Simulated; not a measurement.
# Run report: Li4Nb4O11 (charge +2), single-point calculation

Li4Nb4O11 (defect cell, 19 atoms in the cell, total charge +2), computed with DFT PBEsol, scalar-relativistic, plane waves, PAW, PAW set soft_1, no spin polarisation.

The structure derives from an entry of the Crystallography Open Database. Figures and captions count atoms from 1; the log counts them from 0 in places.

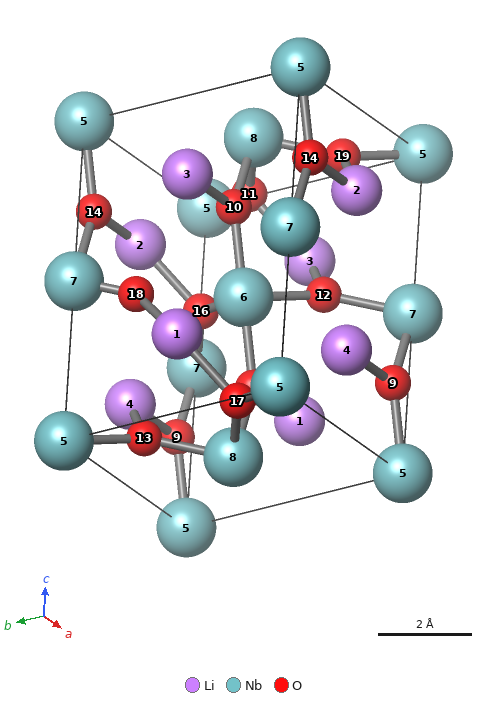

Fig. 1: The input geometry (ball-and-stick view of the cell of the calculation, seen at an oblique angle; atoms are numbered from 1 in the order of the input).

**Results in brief**

```tsv
quantity	value
outcome	converged
electrons treated	128
free energy	−24993.3724 eV
Fermi energy	8.012 eV
gap on the k-point mesh	0.63 eV
pressure	15.97 GPa
largest force (length of the vector)	29.240 eV/Å
hardware	4 threads of Arm Neoverse N1, 98 GiB of memory available, shared host
wall time	42 s (CPU time 2.7 min)
peak memory	0.9 GiB
```

**Remarks**

The program warns: the PAW datasets were made with another functional.

**Input**
```yaml
crystal:
  lattice:
    - [5.1825903872, 0.0, 0.0]
    - [0.0, 2.9921699552, -4.5492247954]
    - [0.0, 5.9843399104, 4.5492247953]
  atoms:
    - { symbol: Li, position: [0.0, 0.5, 0.25] }
    - { symbol: Li, position: [0.5, 0.0, 0.75] }
    - { symbol: Li, position: [0.0, 0.5, 0.75] }
    - { symbol: Li, position: [0.5, 0.0, 0.25] }
    - { symbol: Nb, position: [0.0, 0.0, 0.0] }
    - { symbol: Nb, position: [0.5, 0.5, 0.5] }
    - { symbol: Nb, position: [0.0, 0.0, 0.5] }
    - { symbol: Nb, position: [0.5, 0.5, 0.0] }
    - { symbol: O, position: [0.8795714442, 0.0, 0.25] }
    - { symbol: O, position: [0.3795714442, 0.5, 0.75] }
    - { symbol: O, position: [0.8102142779, 0.6897857221, 0.9397857221] }
    - { symbol: O, position: [0.8102142779, 0.3102142779, 0.5602142779] }
    - { symbol: O, position: [0.3102142779, 0.8102142779, 0.0602142779] }
    - { symbol: O, position: [0.1204285558, 0.0, 0.75] }
    - { symbol: O, position: [0.6204285558, 0.5, 0.25] }
    - { symbol: O, position: [0.6897857221, 0.8102142779, 0.5602142779] }
    - { symbol: O, position: [0.1897857221, 0.3102142779, 0.0602142779] }
    - { symbol: O, position: [0.0819357287, 0.7539835187, 0.4397857221] }
    - { symbol: O, position: [0.6897857221, 0.1897857221, 0.9397857221] }
total_charge: 2
basis:
  ecutwfc: 420
kpoints:
  mp_grid: { grid: [4, 4, 4] }
hamiltonian:
  xc: pbesol
  pseudopotentials: { kind: paw, paw: { folder: soft_1 } }
scf:
  occupations: { method: gaussian, width: 0.05 }
output:
  forces: true
  stress: true
  eigenvalues: true
  write_density: true
  write_potential: true
  elf: true
  volumetric_format: npy
```

Command:
```bash
dft run input.yaml --threads 4 --pin off --max-ram 8192MiB --backend cpu --events-out ev --progress --plain --runs-dir out
```

**Output**
```
Warning: [file] the record states the generating functional pbe (its physics header spells it `PBE`), which answers neither for hamiltonian.xc's functional nor for the pbesol family's — results may be inconsistent (PPs are generated against a specific XC)
Warning: [file] the record states the generating functional pbe (its physics header spells it `PBE`), which answers neither for hamiltonian.xc's functional nor for the pbesol family's — results may be inconsistent (PPs are generated against a specific XC)
Warning: [file] the record states the generating functional pbe (its physics header spells it `PBE`), which answers neither for hamiltonian.xc's functional nor for the pbesol family's — results may be inconsistent (PPs are generated against a specific XC)
Engine: dft, aarch64-unknown-linux-gnu
Pseudopotentials: kind: paw
Pseudopotential: Li, paw, valence charge 3, recommended cutoff 420 eV (normal), [file]
Pseudopotential: Nb, paw, valence charge 13, recommended cutoff 420 eV (normal), [file]
Pseudopotential: O, paw, valence charge 6, recommended cutoff 420 eV (normal), [file]
Functional definition: PBEsol
  exchange = pbesol_x
  correlation = pbesol_c
Crystal: 19 atoms, lattice volume = 211.637 Å³
Basis set: ecut = 420 eV, 4163 PW (Γ), exchange–correlation on 72×80×108 points (8 copies of the dense FFT grid, shifted against one another)
Bands: 83, of which v1, the nominal top of the filled ones, is band 64 counted from 1 (63 counted from 0)
Symmetry: 1 space group operations
Space group: P1 (ITA 1), of the structure as read, at distance tolerance 6.0e-5 Å
k-points: 36 of 64 (time reversal used)
Non-local potential: Li, projectors of the file, l = 0: 3, l = 1: 2, l = 2: 1
Non-local potential: Nb, projectors of the file, l = 0: 3, l = 1: 2, l = 2: 2, l = 3: 1
Non-local potential: O, projectors of the file, l = 0: 2, l = 1: 2, l = 2: 1
PAW form: soft (Blöchl's): semilocal exchange-correlation on the pseudo side does not see the compensation charge
PAW frozen core: Nb, regenerated for the run's functional, and the local potential with it (the file was generated under x = pbe(κ = 0.804, μ = 0.2195149727645171), c = pbe(β = 0.06672455060314922))
PAW frozen core: O, regenerated for the run's functional, and the local potential with it (the file was generated under x = pbe(κ = 0.804, μ = 0.2195149727645171), c = pbe(β = 0.06672455060314922))
PAW one-centre angular grid: Li, 110 points (default); XC on 64 Gauss nodes
PAW one-centre angular grid: Nb, 590 points (default); XC on 64 Gauss nodes
PAW one-centre angular grid: O, 110 points (default); XC on 64 Gauss nodes
Initial density: superposition of atomic densities (chi_scale 0.1, normalization cell, long waves kept (reshape's long-wave potential 0.24 eV rms))
Initial wavefunctions: pseudopotential atomic-orbital guess
Functional: x = pbesol(κ = 0.804, μ = 0.12345679012345678), c = pbesol(β = 0.046)
SCF iter   1: F=—  HF=-24998.940468 eV  |F-HF|=—  |Δ(HF+E_count)|=         —  Δρ=1.08e-1  dr2=2.58e1  ethr=3.10e-3  ⟨swp⟩=6.0  Hψ=11793  notcnv=0  defer=81
preconditioner: auto → Resta (q_TF=auto, 2.509 Å⁻¹)  ε∞=5.1  [insulator: Δε(μ)=3.217 eV  Ē_g=11.829 eV  σ=0.050 eV  W_gap=1.00  n_scr=50 (ndim 8)  ℏωp=23.9 eV  f_vac=0.000  D(μ)=0.00/eV (n_scr^D=0)  ε∞_Penn≈5.1]
SCF iter   2: F=—  HF=-24994.415425 eV  |F-HF|=—  |Δ(HF+E_count)|=    4.53e0  Δρ=4.64e-2  dr2=5.36e0  ethr=3.10e-3  ⟨swp⟩=2.0  Hψ=5638  notcnv=0  defer=518
SCF iter   3: F=—  HF=-24993.399498 eV  |F-HF|=—  |Δ(HF+E_count)|=    1.02e0  Δρ=1.04e-2  dr2=2.63e-1  ethr=3.10e-3  ⟨swp⟩=2.8  Hψ=3867  notcnv=0  defer=518
SCF iter   4: F=—  HF=-24993.370337 eV  |F-HF|=—  |Δ(HF+E_count)|=   2.92e-2  Δρ=2.07e-3  dr2=1.62e-2  ethr=2.05e-4  ⟨swp⟩=3.0  Hψ=5731  notcnv=0  defer=536
SCF iter   5: F=—  HF=-24993.371927 eV  |F-HF|=—  |Δ(HF+E_count)|=   1.59e-3  Δρ=6.49e-4  dr2=1.36e-3  ethr=1.26e-5  ⟨swp⟩=2.0  Hψ=4531  notcnv=0  defer=536
SCF iter   6: F=—  HF=-24993.372165 eV  |F-HF|=—  |Δ(HF+E_count)|=   2.38e-4  Δρ=1.85e-4  dr2=9.36e-5  ethr=1.06e-6  ⟨swp⟩=2.0  Hψ=3716  notcnv=0  defer=536
SCF iter   7: F=—  HF=-24993.372415 eV  |F-HF|=—  |Δ(HF+E_count)|=   2.50e-4  Δρ=5.60e-5  dr2=8.00e-6  ethr=7.31e-8  ⟨swp⟩=2.0  Hψ=4640  notcnv=0  defer=536
SCF iter   8: F=—  HF=-24993.372417 eV  |F-HF|=—  |Δ(HF+E_count)|=   2.88e-6  Δρ=1.69e-5  dr2=7.72e-7  ethr=6.25e-9  ⟨swp⟩=2.0  Hψ=4612  notcnv=0  defer=536
SCF iter   9: F=-24993.372418 eV  HF=-24993.372418 eV  |F-HF|=3.85e-9  |Δ(HF+E_count)|=   2.11e-7  Δρ=4.39e-6  dr2=5.26e-8  ethr=7.81e-11  ⟨swp⟩=16.6  Hψ=23293  notcnv=0
SCF 1 converged in 9 iterations: F = -24993.372418 eV  dr2 = 5.26e-8
  greatest PAW one-centre occupation: 1.000 electrons in one spin orbital (limit 2), on the Li atom at site 1 (counted from 0), in its partial waves of l = 0
SCF converged after 9 iterations
Free energy (F): -24993.372418 eV
Harris-Foulkes:  -24993.372418 eV  (|F-HF|=3.85e-9)
Internal energy: -24993.372418 eV  (E = F + TS)
E sigma→0 (E₀):  -24993.372418 eV
Fermi energy:    8.012069 eV
--- Per-component energies (eV) ---
  E_band       = -1094.334030
  E_kinetic    = 3387.969972
  E_local      = -8644.678387  (includes V_loc(G=0)·N_el)
  E_nonlocal   = 865.865992
  E_hartree    = 3063.009975
  E_xc         = -1455.778514
  E_vxc        = -1822.969697  (∫ρ·V_xc dr)
  E_paw        = -13913.666924  (= ΣΔE_a)
  E_vpaw       = -1006.550068  (= ΣTr[D̂ρ^β])
  E_aug_tail   = 0.009285  (compensation charges beyond the density's cutoff)
  E_ewald      = -8297.246821
  E_core_change = 1.143005  (= ΣΔE_core)
  E_smearing   = -0.000000  (= −TS)
  E_closure    = -0.000000  (closes the sum)
  E_deformation_potential = 34.210346  (in the stress; not in F)
  Σ components = -24993.372418   (vs F -24993.372418, Δ=0.00e0)
--- Forces (eV/Å), atoms counted from 1 ---
  atom   1  Li    -0.52851229    -0.81200946    -0.58988046
  atom   2  Li     0.11914168     0.65445003     0.59439474
  atom   3  Li    -0.25695353     0.59478362     0.41820121
  atom   4  Li     0.69862043    -1.23962428    -0.49656976
  atom   5  Nb    -0.39610635    -0.02682056     0.16564909
  atom   6  Nb     5.83737761     3.34423216    -0.79523996
  atom   7  Nb    -7.85983212    18.09301814   -12.20348520
  atom   8  Nb     0.38678698    -0.31882743    -0.18205328
  atom   9  O     -0.15466553     0.55439448    -1.34367240
  atom  10  O     -0.36262771    -2.83081402    -1.71891013
  atom  11  O     -0.33239894    -0.05497995     0.12362874
  atom  12  O     -4.14194581     1.62421007    -3.43567557
  atom  13  O      0.21066816     0.15362080     0.37683578
  atom  14  O      0.57017709    -0.62647591    -0.93935676
  atom  15  O     -1.30604161     2.00365437     1.92614822
  atom  16  O     -3.62202076    -0.93522996     1.23775642
  atom  17  O      0.28078078     0.51894194     0.11411137
  atom  18  O     11.10884212   -20.96609204    17.08867770
  atom  19  O     -0.25122003     0.26947086    -0.34051908
  max |Σ_I F_I| component: 9.71e-5 eV/Å
--- Stress (GPa, compression-positive) ---
        8.117430      -7.744022       7.158981
       -7.744019      22.919043     -14.427448
        7.158982     -14.427439      16.877973
  P = ⅓ Tr σ = 15.9715 GPa (159.715 kbar)
--- Band table (eV; the first three rows and the last of 36) ---
  k-point 0: bands = ["-48.3423", "-47.1360", "-46.6259", "-46.4315", "-35.5995", "-34.9825", "-34.4904", "-34.4244", "-25.8389", "-24.5683", "-24.4561", "-24.3431", "-23.1414", "-22.9700", "-22.9603", "-22.8370", "-22.8177", "-22.6568", "-22.5946", "-22.5597", "-10.3027", "-9.8203", "-9.6931", "-9.0749", "-8.8590", "-8.6028", "-8.5466", "-8.2516", "-7.7445", "-7.4548", "-7.3737", "0.8999", "1.2236", "1.3912", "2.0664", "2.6448", "2.7446", "2.9520", "3.1396", "3.2881", "3.4566", "3.7838", "4.1786", "4.5619", "4.6190", "5.0195", "5.1092", "5.2463", "5.3768", "5.4711", "5.7464", "5.8803", "5.9091", "6.1168", "6.2127", "6.3979", "6.4596", "6.8088", "6.9173", "6.9872", "7.1378", "7.4700", "7.5196", "7.6430", "8.3514", "9.0836", "9.5383", "9.6762", "10.2756", "10.5438", "10.9416", "11.4285", "11.7498", "12.1625", "12.4307", "12.6377", "13.1762", "13.4880", "13.6992", "14.5520", "15.3585", "15.4094", "15.6615"]
  k-point 1: bands = ["-48.3423", "-47.1360", "-46.6259", "-46.4315", "-35.5995", "-34.9825", "-34.4904", "-34.4244", "-25.8389", "-24.5683", "-24.4561", "-24.3401", "-23.1412", "-22.9733", "-22.9446", "-22.8372", "-22.8178", "-22.6749", "-22.5951", "-22.5601", "-10.2944", "-9.7524", "-9.6076", "-8.9981", "-8.7978", "-8.7225", "-8.6043", "-8.2478", "-7.9499", "-7.4549", "-7.3753", "0.9033", "1.2422", "1.4477", "2.4461", "2.8104", "2.8584", "3.0094", "3.2136", "3.3024", "3.5510", "3.8325", "4.0304", "4.1938", "4.4049", "4.7503", "4.9788", "5.2112", "5.3951", "5.5337", "5.7574", "5.8232", "5.8746", "6.0903", "6.1539", "6.3534", "6.5458", "6.7334", "6.8109", "6.8830", "7.1718", "7.4743", "7.5382", "7.6538", "8.3471", "9.0769", "9.7540", "9.9012", "10.4173", "10.6284", "10.9799", "11.4259", "11.6510", "12.0492", "12.5801", "12.6725", "13.1649", "13.4502", "13.6615", "14.6821", "15.1717", "15.3466", "15.8319"]
  k-point 2: bands = ["-48.3423", "-47.1360", "-46.6259", "-46.4315", "-35.5995", "-34.9825", "-34.4904", "-34.4244", "-25.8389", "-24.5682", "-24.4561", "-24.3370", "-23.1410", "-22.9777", "-22.9249", "-22.8374", "-22.8178", "-22.6960", "-22.5954", "-22.5605", "-10.2879", "-9.7338", "-9.2749", "-9.1872", "-8.9028", "-8.6095", "-8.4470", "-8.3663", "-8.2431", "-7.4550", "-7.3769", "0.9061", "1.2599", "1.5006", "2.8613", "2.8762", "3.2311", "3.2733", "3.3117", "3.4388", "3.5974", "3.6550", "3.7876", "4.0066", "4.2120", "4.4297", "4.5324", "5.1232", "5.4399", "5.4782", "5.6260", "5.8400", "5.8785", "6.1280", "6.1476", "6.3157", "6.3785", "6.7607", "6.8820", "6.9470", "7.1202", "7.4773", "7.5474", "7.6710", "8.3274", "9.0693", "10.0132", "10.1576", "10.4500", "10.9528", "11.0681", "11.1892", "11.4449", "11.9604", "12.6177", "12.7412", "13.1600", "13.4065", "13.6366", "14.8471", "15.3171", "15.3397", "15.6207"]
  k-point 35: bands = ["-48.3423", "-47.1360", "-46.6257", "-46.4316", "-35.5995", "-34.9825", "-34.4904", "-34.4245", "-25.8406", "-24.5696", "-24.4563", "-24.3372", "-23.1414", "-22.9779", "-22.9250", "-22.8443", "-22.8269", "-22.6968", "-22.5841", "-22.5597", "-10.1472", "-9.7367", "-9.2348", "-9.1662", "-8.7308", "-8.6338", "-8.4730", "-8.3791", "-8.3667", "-7.5750", "-7.5001", "1.1323", "1.4258", "1.5302", "2.7745", "2.9738", "3.0255", "3.3980", "3.4895", "3.5621", "3.6029", "3.7581", "4.0090", "4.2336", "4.3290", "4.4132", "4.7434", "5.1103", "5.3424", "5.3650", "5.5496", "5.7529", "5.8767", "5.9663", "6.0287", "6.2077", "6.2860", "6.4392", "6.5176", "6.7989", "6.9448", "7.0243", "7.0893", "7.1939", "8.4717", "9.0275", "10.0464", "10.1682", "10.8971", "11.1235", "11.1945", "11.5390", "11.9338", "12.0613", "12.7206", "12.8627", "12.9336", "13.2609", "13.6873", "14.6306", "15.1795", "15.6114", "15.7695"]
```

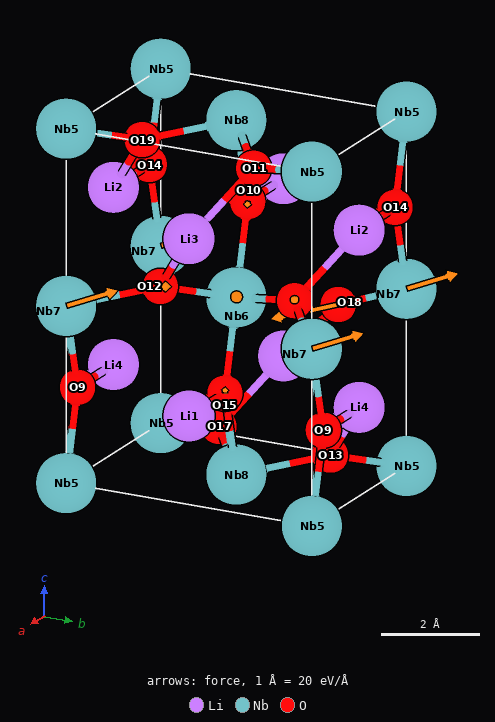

Fig. 2: Forces on the atoms as orange arrows (ball-and-stick view of the cell of the calculation, seen slightly off an axis; atoms are numbered from 1 in the order of the input); the smallest are left out. The largest act on O18 (29.24 eV/Å); Nb7 (23.20 eV/Å). The geometry is not a stationary point of this energy.

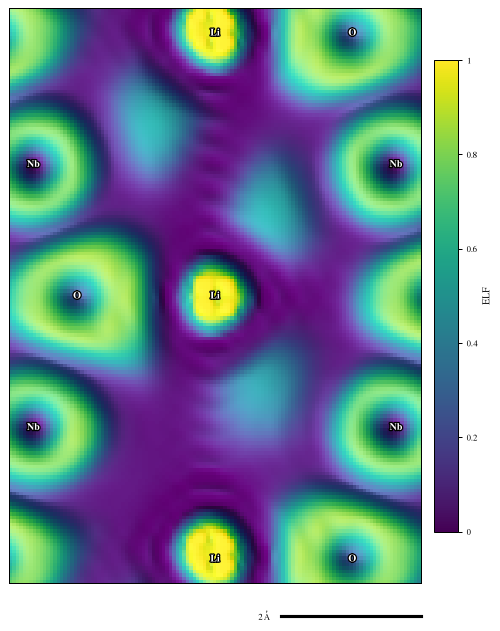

Fig. 3: ELF on the (010) plane of the calculation cell. Atoms in the plane: Li, Nb and O. Li–O (1.97 Å): the ELF is about 0.55 at the midpoint. The strong features right at Li and Nb lie inside the PAW spheres (semicore, d or f shells) and say nothing about bonding. Core electrons are frozen (PAW), so the fields are smoothed inside the atomic spheres.

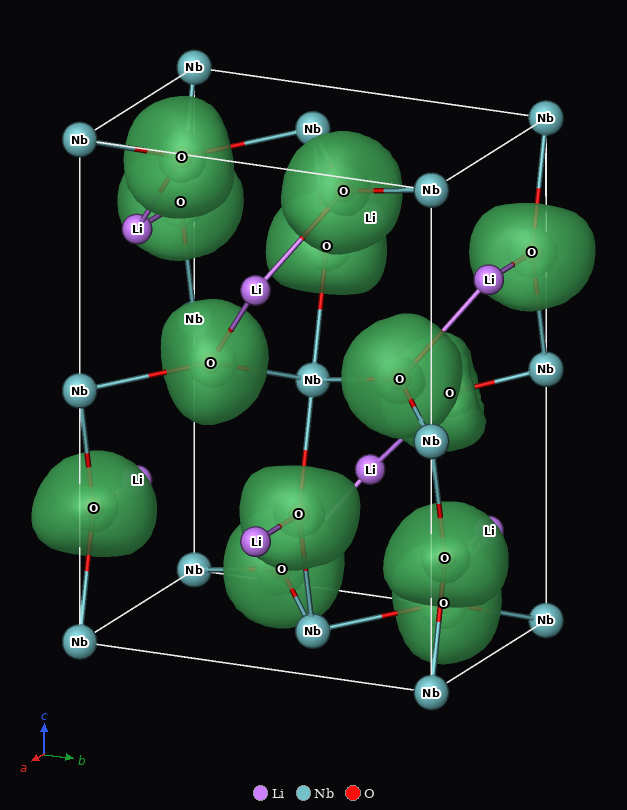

Fig. 4: Isosurface of the electron localisation function at 0.7 (green), seen slightly off an axis. Core shells and regions of very low density are left out. Sticks mark near contacts. The outline is the calculation cell. Along the contacts the grid gives the following. Nb–O (1.45 Å): the ELF is about 0.45 at the midpoint. Li–O (1.96 Å): the ELF is about 0.60 at the midpoint.
